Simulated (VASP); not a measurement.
Run report: Ta, geometry relaxation (part 1 of 2)

- system: Ta (Fm-3m, 1 atom in the cell)
- method: Kohn-Sham DFT of a periodic cell, PBE, VASP PAW PBE potentials, recommended, no spin polarisation (VASP 6.6.1)

The structure derives from an entry of the Crystallography Open Database.

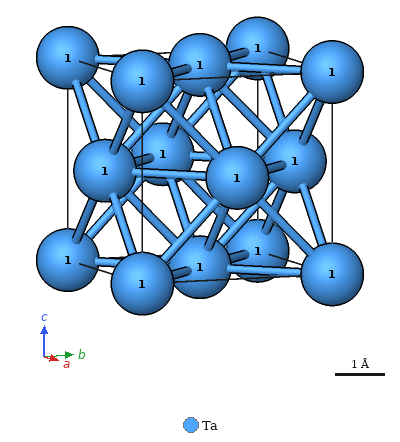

**Figure 1.** The structure as given in the input (ball-and-stick view of the cell 4 times as large as that of the calculation, set on its symmetry axes, seen slightly off an axis; atoms are numbered from 1 in the order of the input). Near neighbours in the crystal (not all of them lie inside the picture): Ta has 12 Ta at 2.98 Å.

INCAR:
```
  PREC = Accurate
  ENCUT = 520
  EDIFF = 1E-6
  ISMEAR = 0
  SIGMA = 0.1
  LREAL = False
  LASPH = True
  NELM = 120
  ALGO = Normal
  ISIF = 3
  LWAVE = False
  LCHARG = False
  GGA = PE
  IBRION = 2
  NSW = 90
  EDIFFG = -0.01
```

KPOINTS:
```
regular mesh
0
Gamma
  18 18 18
```

POSCAR:
```
Ta
1.0
    0.0000000000      2.1100000000      2.1100000000
    2.1100000000      0.0000000000      2.1100000000
    2.1100000000      2.1100000000      0.0000000000
Ta
1
Direct
    0.0000000000      0.0000000000      0.0000000000
```

Run on 1 thread of AMD EPYC (Zen 5), 450 GiB of memory available, shared host.

Command:
```bash
cat potpaw_PBE.64/Ta_pv/POTCAR > POTCAR
mpirun -np 1 vasp_std > vasp.out
```

OSZICAR:
```
N       E                     dE             d eps       ncg     rms          rms(c)
DAV:   1     0.460182898634E+02    0.46018E+02   -0.66342E+03  3510   0.116E+03
DAV:   2    -0.114144492197E+02   -0.57433E+02   -0.56538E+02  4395   0.242E+02
DAV:   3    -0.120778503917E+02   -0.66340E+00   -0.65198E+00  4214   0.263E+01
DAV:   4    -0.120829920243E+02   -0.51416E-02   -0.51059E-02  4171   0.177E+00
DAV:   5    -0.120830235980E+02   -0.31574E-04   -0.31569E-04  4035   0.115E-01    0.123E+01
DAV:   6    -0.116974523208E+02    0.38557E+00   -0.44810E-01  3628   0.807E+00    0.586E+00
DAV:   7    -0.115772254199E+02    0.12023E+00   -0.38335E-01  3734   0.700E+00    0.361E-01
DAV:   8    -0.115756204884E+02    0.16049E-02   -0.38023E-03  3723   0.815E-01    0.125E-01
DAV:   9    -0.115755909707E+02    0.29518E-04   -0.17408E-04  3817   0.156E-01    0.325E-02
DAV:  10    -0.115755849007E+02    0.60700E-05   -0.49331E-06  3797   0.316E-02    0.104E-02
DAV:  11    -0.115755858658E+02   -0.96510E-06   -0.26718E-07  1898   0.818E-03
   1 F= -.11575586E+02 E0= -.11572245E+02  d E =-.115756E+02
       N       E                     dE             d eps       ncg     rms          rms(c)
DAV:   1    -0.115787105322E+02   -0.31256E-02   -0.11213E-01  3561   0.488E+00    0.493E-01
DAV:   2    -0.115759385917E+02    0.27719E-02   -0.40396E-03  3567   0.784E-01    0.166E-01
DAV:   3    -0.115753399277E+02    0.59866E-03   -0.20798E-03  3709   0.538E-01    0.659E-02
DAV:   4    -0.115753479429E+02   -0.80152E-05   -0.23245E-05  3841   0.553E-02    0.701E-03
DAV:   5    -0.115753476002E+02    0.34276E-06   -0.24564E-06  3599   0.184E-02
   2 F= -.11575348E+02 E0= -.11572032E+02  d E =0.238266E-03
       N       E                     dE             d eps       ncg     rms          rms(c)
DAV:   1    -0.115772730516E+02   -0.19251E-02   -0.54364E-02  3558   0.339E+00    0.345E-01
DAV:   2    -0.115759212273E+02    0.13518E-02   -0.19414E-03  3564   0.548E-01    0.117E-01
DAV:   3    -0.115756301281E+02    0.29110E-03   -0.10201E-03  3718   0.379E-01    0.469E-02
DAV:   4    -0.115756397526E+02   -0.96245E-05   -0.11303E-05  3830   0.387E-02    0.497E-03
DAV:   5    -0.115756399420E+02   -0.18942E-06   -0.13204E-06  2371   0.139E-02
   3 F= -.11575640E+02 E0= -.11572306E+02  d E =-.540762E-04
```

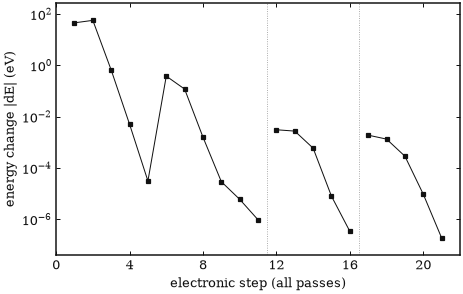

**Figure 2.** Convergence of the self-consistent field: energy change |dE| against the electronic step. Each stretch between dotted lines is the SCF of one geometry step of a relaxation. The 3 ionic steps take 5 to 11 electronic steps each. The density is held fixed in the first few steps, and dE rises again when its update begins.

Parts of OUTCAR:
```
PREC = Accurate
   ENCUT = 520
   EDIFF = 1E-6
   ISMEAR = 0
   LREAL = False
   LASPH = True
   NELM = 120
   ISIF = 3
   GGA = PE
   IBRION = 2
   NSW = 90
   EDIFFG = -0.01

 ion  position               nearest neighbor table
   1  0.000  0.000  0.000-

  LATTYP: Found a face centered cubic cell.
 ALAT       =     4.2200000000

  Lattice vectors:

 A1 = (   0.0000000000,   2.1100000000,   2.1100000000)
 A2 = (   2.1100000000,   0.0000000000,   2.1100000000)
 A3 = (   2.1100000000,   2.1100000000,   0.0000000000)

Analysis of symmetry for initial positions (statically):
=====================================================================
 Subroutine PRICEL returns:
 Original cell was already a primitive cell.

 Routine SETGRP: Setting up the symmetry group for a
 face centered cubic supercell.

 Subroutine GETGRP returns: Found 48 space group operations
 (whereof 48 operations were pure point group operations)
 out of a pool of 48 trial point group operations.

The static configuration has the point symmetry O_h .

Analysis of symmetry for dynamics (positions and initial velocities):
=====================================================================
 Subroutine PRICEL returns:
 Original cell was already a primitive cell.

 Routine SETGRP: Setting up the symmetry group for a
 face centered cubic supercell.

 Subroutine GETGRP returns: Found 48 space group operations
 (whereof 48 operations were pure point group operations)
 out of a pool of 48 trial point group operations.

The dynamic configuration has the point symmetry O_h .

 Subroutine INISYM returns: Found 48 space group operations
 (whereof 48 operations are pure point group operations),
 and found     1 'primitive' translations

----------------------------------------------------------------------------------------

                                     Primitive cell

  volume of cell :      18.7879

  direct lattice vectors                    reciprocal lattice vectors
     0.000000000  2.110000000  2.110000000    -0.236966825  0.236966825  0.236966825
     2.110000000  0.000000000  2.110000000     0.236966825 -0.236966825  0.236966825
     2.110000000  2.110000000  0.000000000     0.236966825  0.236966825 -0.236966825

  length of vectors
     2.983990617  2.983990617  2.983990617     0.410438580  0.410438580  0.410438580

  position of ions in fractional coordinates (direct lattice)
     0.000000000  0.000000000  0.000000000

  ion indices of the primitive-cell ions
   primitive index   ion index
                 1           1

----------------------------------------------------------------------------------------

 KPOINTS: regular mesh

Automatic generation of k-mesh.
 Grid dimensions read from file:
 generate k-points for:   18   18   18

 Generating k-lattice:

  Cartesian coordinates                     Fractional coordinates (reciprocal lattice)
    -0.013164824  0.013164824  0.013164824     0.055555556  0.000000000  0.000000000
     0.013164824 -0.013164824  0.013164824     0.000000000  0.055555556  0.000000000
     0.013164824  0.013164824 -0.013164824     0.000000000  0.000000000  0.055555556

  Length of vectors
     0.022802143  0.022802143  0.022802143

  Shift w.r.t. Gamma in fractional coordinates (k-lattice)
     0.000000000  0.000000000  0.000000000

 Subroutine IBZKPT returns following result:
 ===========================================

 Found    195 irreducible k-points:

 Following reciprocal coordinates:
            Coordinates               Weight
  0.000000  0.000000  0.000000      1.000000
  0.055556  0.000000  0.000000      8.000000
  0.111111  0.000000  0.000000      8.000000
  0.166667  0.000000  0.000000      8.000000
  0.222222  0.000000  0.000000      8.000000
  0.277778  0.000000  0.000000      8.000000
  0.333333  0.000000  0.000000      8.000000
  0.388889  0.000000  0.000000      8.000000
  0.444444  0.000000  0.000000      8.000000
  0.500000  0.000000  0.000000      4.000000
  0.055556  0.055556  0.000000      6.000000
  0.111111  0.055556  0.000000     24.000000
  0.166667  0.055556  0.000000     24.000000
  0.222222  0.055556  0.000000     24.000000
  0.277778  0.055556  0.000000     24.000000
  0.333333  0.055556  0.000000     24.000000
  0.388889  0.055556  0.000000     24.000000
  0.444444  0.055556  0.000000     24.000000
  0.500000  0.055556  0.000000     24.000000
 -0.444444  0.055556  0.000000     24.000000
 -0.388889  0.055556  0.000000     24.000000
 -0.333333  0.055556  0.000000     24.000000
 -0.277778  0.055556  0.000000     24.000000
 -0.222222  0.055556  0.000000     24.000000
 [... further k-points ...]
   k-points           NKPTS =    195   k-points in BZ     NKDIM =    195   number of bands    NBANDS=      9
   number of dos      NEDOS =    301   number of ions     NIONS =      1
   total plane-waves  NPLWV =  13824
   dimension x,y,z NGX =    24 NGY =   24 NGZ =   24
   dimension x,y,z NGXF=    48 NGYF=   48 NGZF=   48
   ions per type =               1
   NGX,Y,Z   is equivalent  to a cutoff of  13.37, 13.37, 13.37 a.u.
   NGXF,Y,Z  is equivalent  to a cutoff of  26.74, 26.74, 26.74 a.u.
 SYSTEM =  unknown system
   PREC   = accura    normal or accurate (medium, high low for compatibility)
   ISTART =      0    job   : 0-new  1-cont  2-samecut
   ICHARG =      2    charge: 1-file 2-atom 10-const
   ISPIN  =      1    spin polarized calculation?
   LNONCOLLINEAR =      F non collinear calculations
   LSORBIT =      F    spin-orbit coupling
   LASPH  =      T    aspherical Exc in radial PAW
   ENCUT  =  520.0 eV  38.22 Ry    6.18 a.u.   5.55  5.55  5.55*2*pi/ulx,y,z
   NELM   =    120;   NELMIN=  2; NELMDL= -5     # of ELM steps
   EDIFF  = 0.1E-05   stopping-criterion for ELM
   LREAL  =      F    real-space projection
   EDIFFG = -.1E-01   stopping-criterion for IOM
   NSW    =     90    number of steps for IOM
   IBRION =      2    ionic relax: 0-MD 1-quasi-New 2-CG
   NFREE  =      1    steps in history (QN), initial steepest desc. (CG)
   ISIF   =      3    stress and relaxation
   ISYM   =      2    0-nonsym 1-usesym 2-fastsym
   POTIM  = 0.5000    time-step for ionic-motion
   TEBEG  =    0.0;   TEEND  =   0.0 temperature during run
   PSTRESS=    0.0 pullay stress
   NELECT =      11.0000    total number of electrons
   NUPDOWN=      -1.0000    fix difference up-down
   EMIN   =  10.00;   EMAX   =-10.00  energy-range for DOS
   EFERMI =   0.00;   METHOD = LEGACY
   ISMEAR =     0;   SIGMA  =   0.10  broadening in eV -4-tet -1-fermi 0-gaus
   EFERMI_NEDOS =   21; number of points for ismear=-14 and -15
   IALGO  =     38    algorithm
   IMIX   =      4    mixing-type and parameters
     AMIX     =   0.40;   BMIX     =  1.00
     AMIX_MAG =   1.60;   BMIX_MAG =  1.00
  volume/ion in A,a.u.               =      18.79       126.79
  Fermi-wavevector in a.u.,A,eV,Ry     =   1.369556  2.588086 25.520242  1.875685
  Thomas-Fermi vector in A             =   2.495421
   LORBIT       =      0    0 simple, 1 ext, 2 COOP (PROOUT), +10 PAW based schemes
   GGA     = PE    functional components
   LHFCALC =     F    Hartree Fock is set to
   AEXX    =    0.0000 exact exchange contribution
   IVDW    =     0    specifies the selected vdW correction
   LEPSILON=     F    determine dielectric tensor
   LRPA    =     F    only Hartree local field effects (RPA)
 conjugate gradient relaxation of ions
 non-spin polarized calculation
 Gauss-broadening in eV      SIGMA  =   0.10
  energy-cutoff  :      520.00
  volume of cell :       18.79
 maximum number of plane-waves:       531
 NGX is ok and might be reduce to    24
   NGX = 11   NGY = 11   NGZ = 11

--------------------------------------- Ionic step        1  -------------------------------------------

 number of electron      11.0000001 magnetization
```

Run time: the PBE cell relaxation behind this took 32 s of wall time on one MPI rank of AMD EPYC 9R45 (Zen 5). The machine was shared with other jobs.
